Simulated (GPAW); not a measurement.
# RuPbO3: optical spectrum from first principles, part 2 of 2

Aim: the dielectric function of RuPbO3, and the optical constants that follow from it.

GPAW 26.7.0; DFT, RPBE, plane-wave PAW (GPAW data sets), scalar-relativistic, RPA, optical limit.

So far. Step 2 (Ground state): There are states at the Fermi level within the smearing, so the occupations stay smeared and the carriers get a Drude term.

### 4. Dielectric function, RPA

Local fields let the induced charge screen the field inside the cell, which as a rule lowers ε, most along directions where the density is uneven.

This step: DFT, RPBE, plane-wave PAW (GPAW data sets), scalar-relativistic, RPA, optical limit (GPAW 26.7.0).

Contents of df.py:

```python
from gpaw.response.df import DielectricFunction

df = DielectricFunction('full.gpw', frequencies={'type': 'nonlinear', 'domega0': 0.03, 'omega2': 8},
                        ecut=80,
                        eta=0.1,
                        nbands=47,
                        rate=0.1,
                        txt='df.txt')
for direction in ['x']:
    df.get_dielectric_function(xc='RPA', direction=direction, filename=f'df_{direction}.csv')
```

The run is started by

```bash
$ OMP_NUM_THREADS=1 python df.py
```

The program printed:

```text
Using integrator: PointIntegrator
NonLinearFrequencyDescriptor(from 0.000 to 100.485 eV, 541 points)
Nonperiodic BCs:  [False False False]
Using integrator: PointIntegrator
NonLinearFrequencyDescriptor(from 0.000 to 100.485 eV, 541 points)
Nonperiodic BCs:  [False False False]
Using integrator: PointIntegrator

Calculating chi0 body with:
    Ground state adapter containing:
    Number of spins: 1
    Number of kpoints: 512
    Number of irreducible kpoints: 35
    Number of completely occupied states: 22
    Number of partially occupied states: 27

    Linear response parametrization:
    q_c: [0.0, 0.0, 0.0]
    Number of frequency points: 541
    Planewave cutoff: 80.0
    Number of bands: 47
    Number of planewaves: 93
    Broadening (eta): 0.1

Integrating chi0 body.

Symmetries of q_c:
    Direct symmetries (Uq -> q): 48
    Indirect symmetries (TUq -> q): 0
In total 48 allowed symmetries.

35 groups of equivalent kpoints. 93.1640625% reduction.

Integral kind: spectral function

Calculating chi0 optical extensions with:
    Ground state adapter containing:
    Number of spins: 1
    Number of kpoints: 512
    Number of irreducible kpoints: 35
    Number of completely occupied states: 22
    Number of partially occupied states: 27

    Linear response parametrization:
    Number of frequency points: 541
    Planewave cutoff: 80.0
    Number of bands: 47
    Number of planewaves: 93
    Broadening (eta): 0.1
Integrating chi0 head and wings.

Symmetries of q_c:
    Direct symmetries (Uq -> q): 48
    Indirect symmetries (TUq -> q): 0
In total 48 allowed symmetries.

35 groups of equivalent kpoints. 93.1640625% reduction.

Integral kind: spectral function wings

Calculating drude chi0 with:
    Number of frequency points:541
    Plasma frequency decay rate: 0.1 eV

    Ground state adapter containing:
    Number of spins: 1
    Number of kpoints: 512
    Number of irreducible kpoints: 35
    Number of completely occupied states: 22
    Number of partially occupied states: 27

Symmetries of q_c:
    Direct symmetries (Uq -> q): 48
    Indirect symmetries (TUq -> q): 0
In total 48 allowed symmetries.

35 groups of equivalent kpoints. 93.1640625% reduction.

Integral kind: intraband
Plasma frequency:
[[3.23+0.j 0.  +0.j 0.  +0.j]
 [0.  +0.j 3.23+0.j 0.  +0.j]
 [0.  +0.j 0.  +0.j 3.23+0.j]]
```

Run time: 11 s. Hardware: 1 thread of Arm Neoverse V2, shared host; peak memory 0.49 GiB.

The Im ε, E ∥ x has structure finer than the step of the table below, so its rows give means over 2 eV, whole bins alone (the curve runs from 0.305 to 21.8 eV). Peaks (eV: height): 2.2: 6.00, 2.7: 6.80, 3.7: 9.77, 4.7: 9.38, 5.1: 9.23, 6.7: 6.79, 14.0: 3.37.

Sum at mesh points, not converged in k. Table of Im ε, E ∥ x by photon energy; means over each step:

```
photon energy (eV)  Im ε, E ∥ x
                 2         4.19
                 4         6.64
                 6         6.83
                 8         3.96
                10         1.50
                12         1.20
                14         1.99
                16         1.12
                18         1.04
                20         1.27
```

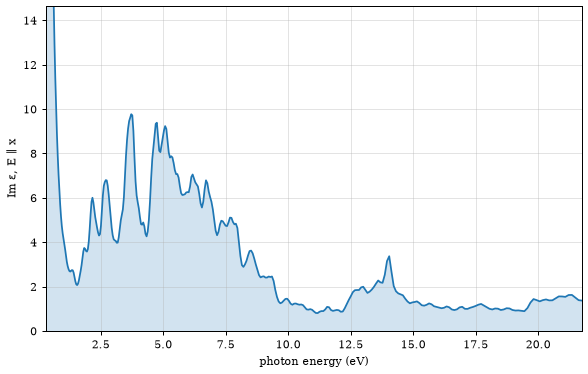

Im ε, E ∥ x, plotted against photon energy. Below 1 eV the curve runs off the scale.

Values under 1 per cm are given as 1; sum at mesh points, not converged in k. The absorption coefficient, E ∥ x by photon energy:

```
photon energy (eV)  absorption coefficient, E ∥ x (1/cm)
              1.99                                 1.4e5
              3.98                                 5.5e5
              6.02                                 9.7e5
              8.03                                 1.5e6
             10.03                                 1.1e6
             12.02                                 5.4e5
             14.04                                 1.9e6
             16.03                                 1.0e6
             18.05                                 1.0e6
             20.06                                 1.3e6
```

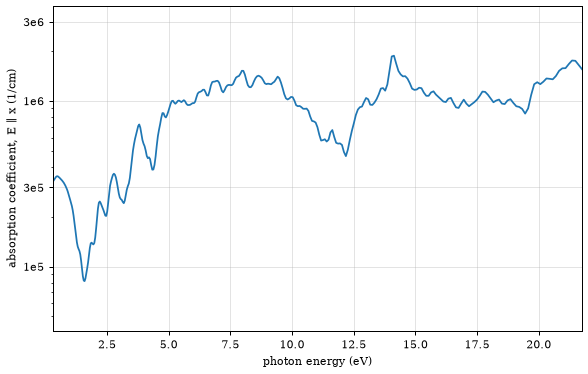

Absorption coefficient, E ∥ x against photon energy.

The loss function −Im 1/ε at q → 0, E ∥ x has structure finer than the step of the table below, so its rows give means over 2 eV, whole bins alone (the curve runs from 0.305 to 21.8 eV). Peaks (eV: height): 1.2: 0.367, 11.1: 1.14, 16.5: 0.900, 18.0: 0.819.

Sum at mesh points, not converged in k. Loss function −Im 1/ε at q → 0, E ∥ x against energy loss; means over each step:

```
energy loss (eV)  loss function −Im 1/ε at q → 0, E ∥ x
               2                                  0.125
               4                                 0.0918
               6                                  0.145
               8                                  0.234
              10                                  0.636
              12                                  0.588
              14                                  0.483
              16                                  0.819
              18                                  0.736
              20                                  0.562
```

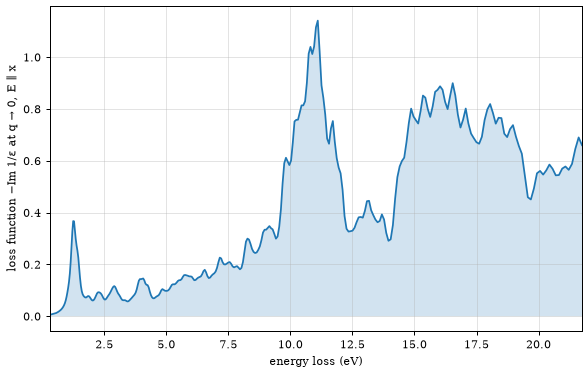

Loss function −Im 1/ε at q → 0, E ∥ x, plotted against energy loss.

The reflectivity at normal incidence, E ∥ x has structure finer than the step of the table below, so its rows give means over 1 eV, whole bins alone (the curve runs from 0.305 to 21.8 eV). Peaks (eV: height): 3.8: 36.6, 5.1: 37.0, 7.0: 38.7, 8.0: 44.7, 8.8: 40.5, 9.5: 45.9, 14.1: 29.5.

Sum at mesh points, not converged in k. Reflectivity at normal incidence, E ∥ x against photon energy; means over each step:

```
photon energy (eV)  reflectivity at normal incidence, E ∥ x (%)
                 1                                         55.5
                 2                                         22.4
                 3                                         26.5
                 4                                         28.8
                 5                                         34.4
                 6                                         32.8
                 7                                         34.6
                 8                                         36.9
                 9                                         37.8
                10                                         31.1
                11                                         13.9
                12                                         5.53
                13                                         10.5
                14                                         20.1
                15                                         17.2
                16                                         11.6
                17                                         7.98
                18                                         8.37
                19                                         5.94
                20                                         7.97
                21                                         11.6
```

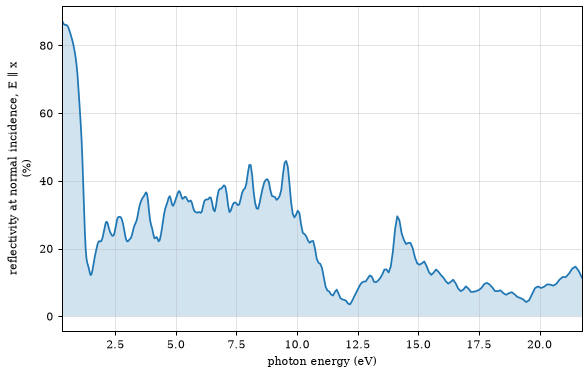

Reflectivity at normal incidence, E ∥ x against photon energy.

The Im ε, E ∥ x has structure finer than the step of the table below, so its rows give means over 1 eV, whole bins alone (the curve runs from 0.305 to 21.8 eV). Peaks (eV: height): without local fields 2.2: 6.11, 2.7: 6.87, 3.7: 9.89, 4.7: 9.62, 5.1: 9.52, 6.2: 7.39, 6.7: 7.57; with local fields 2.2: 6.00, 2.7: 6.80, 3.7: 9.77, 4.7: 9.38, 5.1: 9.23, 6.7: 6.79, 14.0: 3.37.

Sum at mesh points, not converged in k. Im ε, E ∥ x against photon energy; means over each step:

```
photon energy (eV)  without local fields  with local fields
                 1                  6.91               6.91
                 2                  4.05               3.98
                 3                  5.52               5.36
                 4                  6.84               6.62
                 5                  8.61               8.31
                 6                  6.80               6.52
                 7                  6.02               5.42
                 8                  4.29               4.09
                 9                  2.62               2.63
                10                  1.37               1.32
                11                  1.14              0.955
                12                  1.27               1.04
                13                  2.48               1.85
                14                  1.83               2.33
                15                  1.34               1.32
                16                  1.15               1.11
                17                  1.15               1.03
                18                  1.20               1.07
                19                  1.22              0.955
                20                  1.59               1.33
                21                  1.68               1.53
```

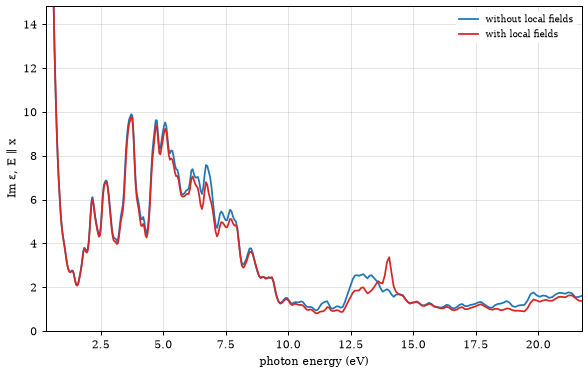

Im ε, E ∥ x, plotted against photon energy. Below 1 eV the curve runs off the scale.

Optical constants at common wavelengths, from n + ik = √ε:

```
wavelength (nm)     n      k  R (%)     1/α
           1550  0.96  3.831   79.2   32 nm
            800  1.96  0.530   13.3  120 nm
            450  2.60  1.288   28.9   28 nm
            405  2.49  0.822   22.5   39 nm
            365  2.99  0.943   28.8   31 nm
            308  2.12  1.302   25.8   19 nm
            193  1.75  1.793   35.1  8.6 nm
```

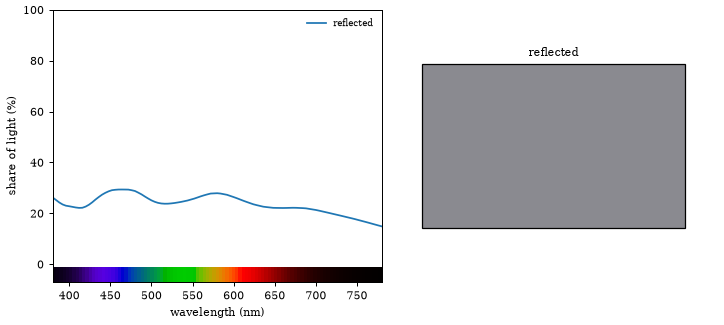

Light reflected across the visible range, with the colour that it makes of daylight (sRGB).

A polished face would reflect 26 % of daylight and look grey (CIE x = 0.307, y = 0.320 under D65).

### 5. Results

In words: At this level (RPBE, RPA) RuPbO3 is a metal. The mesh is too coarse to trust the carriers' weight, the reflectivity or the colour to better than tens of per cent. A polished face would reflect 26 % of daylight and look grey (CIE x = 0.307, y = 0.320 under D65). The carriers' damping of 0.1 eV is typed, not computed; it shapes the response at the lowest energies. The run has no spin polarisation; magnetic order or correlation, untested here, could change the spectrum. Spin-orbit coupling is left out although heavy atoms are present. The curves end at 22 eV, about where the summed bands run out. In this version of GPAW the matrix elements of the optical limit are incomplete, which can lower ε − 1 by up to a tenth where first-row anions or d states rule, and shift it by more in d metals. GPAW's carrier term has the form −ωp²/(ω + i·rate)², which damps like twice the rate and fails at low energy, so the curves leave the lowest energies out. The sum runs over mesh points 0.20 Å⁻¹ apart with no interpolation, so peaks are partly noise of the mesh, and the Drude plasma energy, a sum over the Fermi surface, isn't converged.

[Machine, clock and banner lines and Python warnings are left out of the logs.]

[Logs are printed without paths, hosts, clocks, repeated set-up lines and the standing remarks that a program may print on its own settings, such as how far it seeks lower states.]

[Hosts, paths, dates, database ids (printed as entryN), source tags and the programs' standing remarks are cut or masked in the printed files.]
